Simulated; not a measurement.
# Single-point calculation, with input and output: CH$_{3}$SSi (charge +1)

CH$_{3}$SSi, charge +1, computed with RKS r2SCAN-D4/def2-TZVPP.

The geometry comes from this level: PBE0-D4/def2-TZVP.

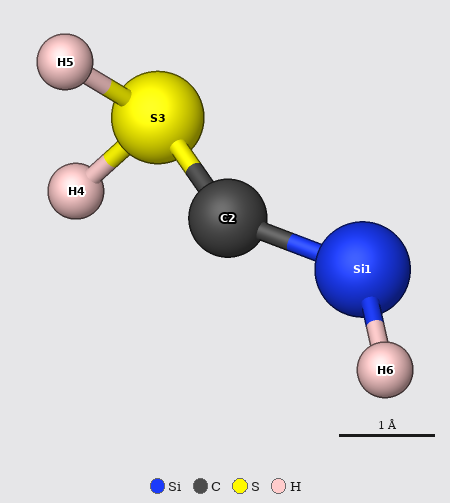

**Figure 1.** The structure (ball-and-stick view, seen at a tilt; atoms are numbered from 1 in the order of the input).

## Input file
```yaml
crystal:
  periodic: [false, false, false]
  atoms:
    - {symbol: Si, position_ang: [1.185713, -0.963233, 1.134530]}
    - {symbol: C, position_ang: [0.203875, -0.057447, 0.185919]}
    - {symbol: S, position_ang: [-1.039915, -0.061631, -0.918090]}
    - {symbol: H, position_ang: [-1.919811, 0.859651, -0.439605]}
    - {symbol: H, position_ang: [-0.597123, 0.733610, -1.929745]}
    - {symbol: H, position_ang: [2.260197, -0.524143, 2.050650]}
basis:
  gaussian: {orbitals: def2-TZVPP}
total_charge: 1
hamiltonian: {xc: r2scan, dispersion: d4}
```

Command:
```bash
dft run in.yaml --threads 2 --pin off --events-out ev --progress --plain --max-ram 4352MiB
```

## The program's output
```
Functional definition: r2SCAN
  name "r2SCAN"
  cite "Furness, Kaplan, Ning, Perdew & Sun, J. Phys. Chem. Lett. 11, 8208 (2020) doi:10.1021/acs.jpclett.0c02405"
  cite "Furness, Kaplan, Ning, Perdew & Sun, J. Phys. Chem. Lett. 11, 9248 (2020) doi:10.1021/acs.jpclett.0c03077"
  parent r2scan
  parameter k0 = 0.174
  parameter k1 = 0.065
  parameter a1 = 4.9479
  exchange = r2scan_x(k0 = k0, k1 = k1, a1 = a1)
  correlation = r2scan_c
929 factors; their error is unknown
mean field evaluation 1: about -19762.8146 eV, gradient 9.4e1 eV
mean field evaluation 2: about -19674.6423 eV, gradient 1.6e2 eV
mean field evaluation 4: about -19782.0278 eV, gradient 3.1e1 eV
mean field evaluation 8: about -19785.8769 eV, gradient 7.1e-1 eV
mean field evaluation 16: about -19785.8553 eV, gradient 2.7e-4 eV
mean field -19785.85534737 eV, -727.1167726816 hartree, gradient 3.0e-5 eV, S^2 0.000000; 0 other end points of the search recorded, 0 dependent functions left out
reference -19785.85535854 eV, -727.1167730919 hartree; 19, 19 occupied and 138, 138 virtual orbitals, 929 factors
Total energy: -19785.88022613 eV, -727.1176869588 hartree
```

## Results in brief

```tsv
quantity	value
outcome	converged
total energy	−19785.8802 eV
mean-field energy	−19785.8554 eV
dispersion energy	−0.0249 eV
SCF solution under orbital rotations	stable
hardware	2 threads of Intel Xeon @ 2.50GHz, 163 GiB of memory available, shared host
wall time	3.3 s (CPU time 6 s)
peak memory	0.35 GiB
```
